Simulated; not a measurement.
Geometry relaxation, with input and output: CH7OSi

- system: CH7OSi, multiplicity 2
- method: UKS PBE0-D4/def2-SVP

The input holds or restrains some coordinates. Figures and captions count atoms from 1; the log counts them from 0 in places.

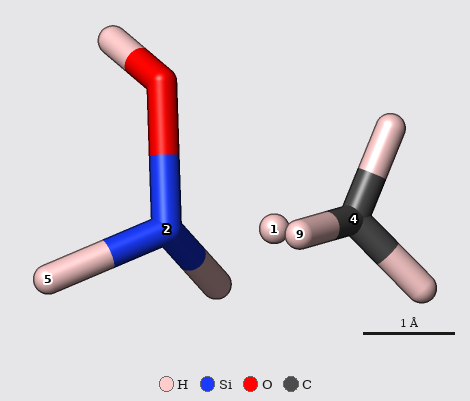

Figure 1. The starting structure (stick view, seen at a tilt; atoms are numbered from 1 in the order of the input). Bond lengths as drawn: C–H 1.08 Å, H–O 0.96 Å, H–Si 1.46 Å and O–Si 1.62 Å.

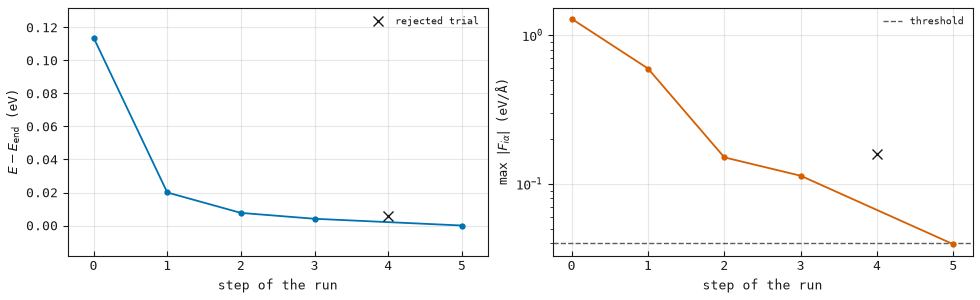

Figure 2. Progress of the restrained relaxation, step by step (the first geometry is step 0 here and step 1 in the log).

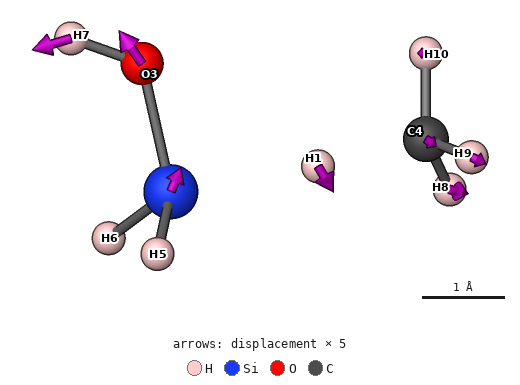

Figure 3. The starting structure with the displacements as pink arrows, magnified 5 times (ball-and-stick view, seen at a tilt). The two geometries are laid on each other by the best rigid fit. The largest moves after the best rigid fit, 0.10 Å, are those of O3 and H7. Largest moves by element: H 0.10 Å, O 0.10 Å, Si 0.07 Å, C 0.03 Å. Among the contacts that change: Si2–H5 1.458 → 1.502 Å, Si2–O3 1.625 → 1.668 Å, C4–H10 1.078 → 1.096 Å, O3–H7 0.956 → 0.962 Å. Among the angles that change: Si2–O3–H7 122.9° → 118.5°, H5–Si2–H6 112.2° → 108.4°. The energy falls by 0.114 eV in 5 geometry steps. The largest force component goes from 1.3 to 0.039 eV/Å. The line search rejected the trial step at point 4 (counted from 0) and went back. (Atoms are counted from 1 in the order of the input.)

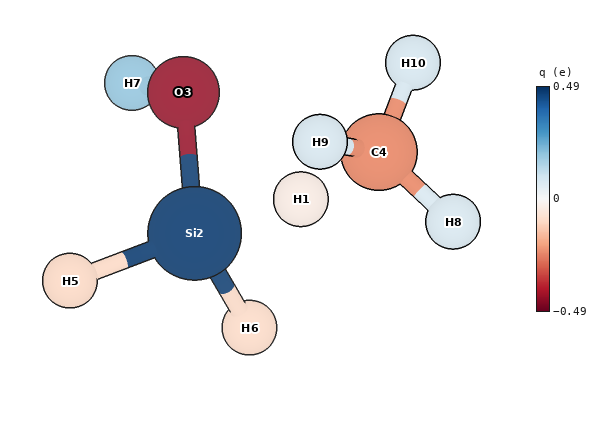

Figure 4. Mulliken charges, as the colour of each atom (ball-and-stick view, seen at a tilt; atoms are numbered from 1 in the order of the input). By element: H −0.10 to +0.20, Si +0.47, O −0.43 and C −0.22 e.

These pictures come from the run below.

## Input
```yaml
crystal:
  periodic: [false, false, false]
  atoms:
    - {symbol: H, position_ang: [-0.241800, -0.425200, 0.344000]}
    - {symbol: Si, position_ang: [1.049900, 0.102000, -0.908000]}
    - {symbol: O, position_ang: [0.551700, 1.647700, -0.958200]}
    - {symbol: C, position_ang: [-1.241700, -0.719700, 1.266400]}
    - {symbol: H, position_ang: [0.874000, -0.559300, -2.195300]}
    - {symbol: H, position_ang: [2.418900, -0.002000, -0.418400]}
    - {symbol: H, position_ang: [0.955300, 2.306100, -1.522000]}
    - {symbol: H, position_ang: [-0.784800, -1.359500, 2.004000]}
    - {symbol: H, position_ang: [-2.021700, -1.216200, 0.713100]}
    - {symbol: H, position_ang: [-1.559900, 0.226100, 1.674300]}
basis:
  gaussian: {orbitals: def2-SVP}
magnetization: {spin_polarized: true, initial_magnetization: 1}
hamiltonian: {xc: pbe0, dispersion: d4}
relax: {f_tol: 0.04, max_steps: 150, escape_saddle: false, constraints: [{distance: [0, 3]}, {distance: [0, 1]}]}
```

Launch command:
```bash
dft run in.yaml --threads 4 --pin off --events-out ev --progress --plain --max-ram 9574MiB
```

## What the program printed
```
Functional definition: PBE0
  name "PBE0"
  cite "Adamo & Barone, J. Chem. Phys. 110, 6158 (1999) doi:10.1063/1.478522"
  cite "Perdew, Burke & Ernzerhof, Phys. Rev. Lett. 77, 3865 (1996) doi:10.1103/PhysRevLett.77.3865"
  parent pbe
  parameter a = 0.25
  parameter kappa = 0.804
  parameter beta = 0.06672455060314922
  exchange = (1 - a)*pbe_x(kappa = kappa, mu = beta*pi^2/3) + a*exact_x
  correlation = pbe_c(beta = beta)
861 factors; integrals over basis functions are off by at most 4.1e-4 eV
mean field evaluation 1: about -11055.0871 eV, gradient 4.1e1 eV
mean field evaluation 2: about -11047.0752 eV, gradient 5.9e1 eV
mean field evaluation 4: about -11062.2003 eV, gradient 2.9e0 eV
mean field evaluation 8: about -11062.2508 eV, gradient 5.4e-2 eV
mean field evaluation 16: about -11062.2509 eV, gradient 6.3e-5 eV
mean field -11062.25087096 eV, -406.5302212450 hartree, gradient 6.3e-5 eV, S^2 0.757719; 0 other end points of the search recorded, 0 dependent functions left out
the calculation of the forces begins
reference -11062.25089901 eV, -406.5302222757 hartree; 18, 17 occupied and 63, 64 virtual orbitals, 861 factors
relax step   1: F+E_penalty+E_count = -11062.36698996 eV  Δ(F+E_penalty+E_count) = +0.000e0 eV  max|allowed force component| = 1.290e0 eV/Å  Δτ_max = 0.0000 Å  (27 SCF iters, accepted)
  distance H 0 - C 3 held at 1.391888 Å   reaction = +2.5895e0 eV/Å
  distance H 0 - Si 1 held at 1.874549 Å   reaction = +7.1231e-1 eV/Å
these checks for a lower state are left out or cut short: starts, cluster_reference, orbital_swaps, neighbouring_geometries, increment
861 factors; integrals over basis functions are off by at most 4.7e-4 eV
mean field -11062.34557115 eV, -406.5337014125 hartree, gradient 1.0e-5 eV, S^2 0.757810; 0 other end points of the search recorded, 0 dependent functions left out
the calculation of the forces begins
reference -11062.34559917 eV, -406.5337024423 hartree; 18, 17 occupied and 63, 64 virtual orbitals, 861 factors
relax step   2: F+E_penalty+E_count = -11062.46085097 eV  Δ(F+E_penalty+E_count) = -9.386e-2 eV  max|allowed force component| = 5.973e-1 eV/Å  Δτ_max = 0.1277 Å  (31 SCF iters, accepted)
  distance H 0 - C 3 held at 1.391888 Å   reaction = +1.8821e0 eV/Å
  distance H 0 - Si 1 held at 1.874549 Å   reaction = +1.2994e-2 eV/Å
these checks for a lower state are left out or cut short: starts, cluster_reference, orbital_swaps, neighbouring_geometries, increment
861 factors; integrals over basis functions are off by at most 4.8e-4 eV
mean field -11062.35758599 eV, -406.5341429498 hartree, gradient 1.9e-5 eV, S^2 0.757826; 0 other end points of the search recorded, 0 dependent functions left out
the calculation of the forces begins
reference -11062.35761410 eV, -406.5341439829 hartree; 18, 17 occupied and 63, 64 virtual orbitals, 861 factors
relax step   3: F+E_penalty+E_count = -11062.47322484 eV  Δ(F+E_penalty+E_count) = -1.237e-2 eV  max|allowed force component| = 1.510e-1 eV/Å  Δτ_max = 0.0869 Å  (30 SCF iters, accepted)
  distance H 0 - C 3 held at 1.391888 Å   reaction = +1.8944e0 eV/Å
  distance H 0 - Si 1 held at 1.874549 Å   reaction = -3.1701e-4 eV/Å
these checks for a lower state are left out or cut short: starts, cluster_reference, orbital_swaps, neighbouring_geometries, increment
861 factors; integrals over basis functions are off by at most 4.9e-4 eV
mean field evaluation 32: about -11062.3539 eV, gradient 5.0e-3 eV
mean field -11062.36132168 eV, -406.5342802339 hartree, gradient 6.9e-5 eV, S^2 0.757839; 0 other end points of the search recorded, 0 dependent functions left out
the calculation of the forces begins
reference -11062.36134976 eV, -406.5342812658 hartree; 18, 17 occupied and 63, 64 virtual orbitals, 861 factors
relax step   4: F+E_penalty+E_count = -11062.47677935 eV  Δ(F+E_penalty+E_count) = -3.555e-3 eV  max|allowed force component| = 1.136e-1 eV/Å  Δτ_max = 0.0327 Å  (27 SCF iters, accepted)
  distance H 0 - C 3 held at 1.391888 Å   reaction = +1.8538e0 eV/Å
  distance H 0 - Si 1 held at 1.874549 Å   reaction = -4.6123e-2 eV/Å
these checks for a lower state are left out or cut short: starts, cluster_reference, orbital_swaps, neighbouring_geometries, increment
861 factors; integrals over basis functions are off by at most 4.7e-4 eV
mean field -11062.35985372 eV, -406.5342262873 hartree, gradient 2.0e-5 eV, S^2 0.757896; 0 other end points of the search recorded, 0 dependent functions left out
the calculation of the forces begins
reference -11062.35988162 eV, -406.5342273126 hartree; 18, 17 occupied and 63, 64 virtual orbitals, 861 factors
relax step   5: F+E_penalty+E_count = -11062.47514359 eV  Δ(F+E_penalty+E_count) = +1.636e-3 eV  max|allowed force component| = 1.594e-1 eV/Å  Δτ_max = 0.0964 Å  (29 SCF iters, rejected (line search))
  distance H 0 - C 3 held at 1.391888 Å   reaction = +1.9708e0 eV/Å
  distance H 0 - Si 1 held at 1.874549 Å   reaction = +2.0972e-1 eV/Å
these checks for a lower state are left out or cut short: starts, cluster_reference, orbital_swaps, neighbouring_geometries, increment
861 factors; integrals over basis functions are off by at most 4.8e-4 eV
mean field -11062.36552974 eV, -406.5344348773 hartree, gradient 7.0e-5 eV, S^2 0.757866; 0 other end points of the search recorded, 0 dependent functions left out
the calculation of the forces begins
reference -11062.36555775 eV, -406.5344359068 hartree; 18, 17 occupied and 63, 64 virtual orbitals, 861 factors
relax step   6: F+E_penalty+E_count = -11062.48086544 eV  Δ(F+E_penalty+E_count) = -4.086e-3 eV  max|allowed force component| = 3.929e-2 eV/Å  Δτ_max = 0.0468 Å  (26 SCF iters, accepted)
  distance H 0 - C 3 held at 1.391888 Å   reaction = +1.8847e0 eV/Å
  distance H 0 - Si 1 held at 1.874549 Å   reaction = +2.0590e-2 eV/Å
861 factors; integrals over basis functions are off by at most 4.8e-4 eV
mean field evaluation 64: about -11062.3655 eV, gradient 6.8e-5 eV
mean field -11062.36552974 eV, -406.5344348773 hartree, gradient 7.0e-5 eV, S^2 0.757866; 1 other end points of the search recorded, 0 dependent functions left out
the calculation of the forces begins
reference -11062.36555775 eV, -406.5344359068 hartree; 18, 17 occupied and 63, 64 virtual orbitals, 861 factors
Total energy: -11062.48089345 eV, -406.5386744155 hartree
Atom 0 at    -0.237796    -0.500503     0.361299 Å, force    -1.359416    -0.332485     1.238394 eV/Å
Atom 1 at     1.003693     0.144189    -0.886504 Å, force    -0.009777    -0.026391     0.014634 eV/Å
Atom 2 at     0.550114     1.746169    -0.988484 Å, force    -0.012839     0.034260     0.001028 eV/Å
Atom 3 at    -1.250110    -0.748766     1.283762 Å, force     1.366561     0.338376    -1.246627 eV/Å
Atom 4 at     0.871219    -0.559045    -2.207517 Å, force     0.003487     0.009773    -0.013191 eV/Å
Atom 5 at     2.420256    -0.005804    -0.408862 Å, force     0.009099     0.011064    -0.003484 eV/Å
Atom 6 at     1.033799     2.323865    -1.587178 Å, force     0.003652    -0.039293     0.008949 eV/Å
Atom 7 at    -0.799982    -1.388916     2.051838 Å, force     0.002104     0.001610    -0.001221 eV/Å
Atom 8 at    -2.046798    -1.248296     0.719928 Å, force    -0.000305     0.000733    -0.000028 eV/Å
Atom 9 at    -1.544496     0.237107     1.661618 Å, force    -0.002566     0.002352     0.001547 eV/Å
Dipole moment:     0.130974     0.053719    -0.131033 e Å
```

## Trajectory as extended XYZ (Å, eV, eV/Å), 6 frames, from step=1 to step=6
```
10
Properties=species:S:1:pos:R:3:forces:R:3 step=1 energy=-11062.36699
H    -0.2418   -0.4252    0.3440   -1.3855  -0.6843   1.3692
Si    1.0499    0.1020   -0.9080   -0.4730  -0.6350   0.5983
O     0.5517    1.6477   -0.9582   -0.5404   1.2904   0.0665
C    -1.2417   -0.7197    1.2664    1.7201   0.6138  -1.5931
H     0.8740   -0.5593   -2.1953    0.0362  -0.4311  -0.7259
H     2.4189   -0.0020   -0.4184    0.8174  -0.1550   0.1746
H     0.9553    2.3061   -1.5220    0.1384   0.1066  -0.1546
H    -0.7848   -1.3595    2.0040    0.3358  -0.4007   0.4391
H    -2.0217   -1.2162    0.7131   -0.4805  -0.3186  -0.4028
H    -1.5599    0.2261    1.6743   -0.1685   0.6139   0.2287
10
Properties=species:S:1:pos:R:3:forces:R:3 step=2 energy=-11062.46085
H    -0.2256   -0.5403    0.3687   -1.4238  -0.1375   1.2209
Si    0.9912    0.1557   -0.8758    0.1718  -0.3310  -0.0460
O     0.5815    1.7465   -1.0156   -0.2791   0.5973   0.0557
C    -1.2503   -0.7562    1.2855    1.4075   0.2734  -1.2133
H     0.8667   -0.5502   -2.1847   -0.0544  -0.1303  -0.1648
H     2.4019    0.0017   -0.4137    0.1811  -0.0477   0.1110
H     1.0385    2.3533   -1.6065    0.0197  -0.1714   0.0359
H    -0.8175   -1.3980    2.0585    0.0348  -0.0505   0.0755
H    -2.0513   -1.2457    0.7249   -0.0775  -0.0501  -0.0692
H    -1.5352    0.2333    1.6585    0.0199   0.0478  -0.0055
10
Properties=species:S:1:pos:R:3:forces:R:3 step=3 energy=-11062.47322
H    -0.2314   -0.4885    0.3563   -1.3648  -0.4278   1.2645
Si    1.0238    0.1222   -0.8948    0.0011  -0.0509   0.0155
O     0.5436    1.7130   -0.9719   -0.0691   0.1510   0.0128
C    -1.2460   -0.7366    1.2763    1.3607   0.3865  -1.2428
H     0.8791   -0.5818   -2.2183    0.0413   0.0543   0.0392
H     2.4430   -0.0213   -0.4114   -0.0466   0.0213  -0.0588
H     0.9738    2.3516   -1.5485    0.0542  -0.1364  -0.0046
H    -0.8040   -1.3786    2.0488    0.0024   0.0206  -0.0309
H    -2.0456   -1.2324    0.7117    0.0221   0.0125   0.0078
H    -1.5364    0.2525    1.6518   -0.0013  -0.0311  -0.0027
10
Properties=species:S:1:pos:R:3:forces:R:3 step=4 energy=-11062.47678
H    -0.2317   -0.5068    0.3611   -1.3735  -0.3264   1.2420
Si    1.0115    0.1324   -0.8878    0.0567  -0.0102  -0.0464
O     0.5533    1.7296   -0.9851   -0.1092   0.0939   0.0655
C    -1.2491   -0.7436    1.2810    1.3670   0.3274  -1.2373
H     0.8780   -0.5703   -2.2110    0.0034   0.0168   0.0129
H     2.4318   -0.0143   -0.4145   -0.0175   0.0076  -0.0080
H     0.9996    2.3499   -1.5687    0.0598  -0.1136  -0.0169
H    -0.8073   -1.3840    2.0544   -0.0022   0.0106  -0.0127
H    -2.0486   -1.2396    0.7171    0.0122   0.0069   0.0055
H    -1.5375    0.2466    1.6534    0.0033  -0.0131  -0.0045
10
Properties=species:S:1:pos:R:3:forces:R:3 step=5 energy=-11062.47514 accepted=F
H    -0.2401   -0.4920    0.3588   -1.3491  -0.3118   1.2209
Si    0.9955    0.1661   -0.8878   -0.1646  -0.1579   0.1887
O     0.5462    1.7725   -0.9947    0.1594  -0.0363  -0.1257
C    -1.2474   -0.7540    1.2829    1.3741   0.3429  -1.2509
H     0.8486   -0.5590   -2.1928    0.0378   0.0491  -0.0610
H     2.3984   -0.0053   -0.3849    0.0500   0.0530  -0.0448
H     1.0703    2.2984   -1.6094   -0.0767   0.0669   0.0456
H    -0.7833   -1.3959    2.0408   -0.0153  -0.0037   0.0143
H    -2.0398   -1.2570    0.7165   -0.0099  -0.0009   0.0102
H    -1.5486    0.2260    1.6705   -0.0057  -0.0014   0.0025
10
Properties=species:S:1:pos:R:3:forces:R:3 step=6 energy=-11062.48086
H    -0.2378   -0.5005    0.3613   -1.3594  -0.3325   1.2384
Si    1.0037    0.1442   -0.8865   -0.0098  -0.0264   0.0146
O     0.5501    1.7462   -0.9885   -0.0128   0.0343   0.0010
C    -1.2501   -0.7488    1.2838    1.3666   0.3384  -1.2466
H     0.8712   -0.5590   -2.2075    0.0035   0.0098  -0.0132
H     2.4203   -0.0058   -0.4089    0.0091   0.0111  -0.0035
H     1.0338    2.3239   -1.5872    0.0037  -0.0393   0.0089
H    -0.8000   -1.3889    2.0518    0.0021   0.0016  -0.0012
H    -2.0468   -1.2483    0.7199   -0.0003   0.0007   0.0000
H    -1.5445    0.2371    1.6616   -0.0026   0.0024   0.0015
```

## Summary

| quantity | value |
| --- | --- |
| outcome | converged under the restraints of the input |
| total energy | −11062.4809 eV |
| mean-field energy | −11062.3656 eV |
| dispersion energy | −0.1153 eV |
| ⟨S²⟩ | 0.758 |
| SCF solution under orbital rotations | stable |
| largest force (length of the vector) at the end, held atoms and coordinates included | 1.880 eV/Å |
| dipole moment | 0.93 D |
| hardware | 4 threads of Oxide Virtual Turin-like, 27 GiB of memory available, shared host |
| wall time | 8.5 s (CPU time 28 s) |
| peak memory | 0.22 GiB |
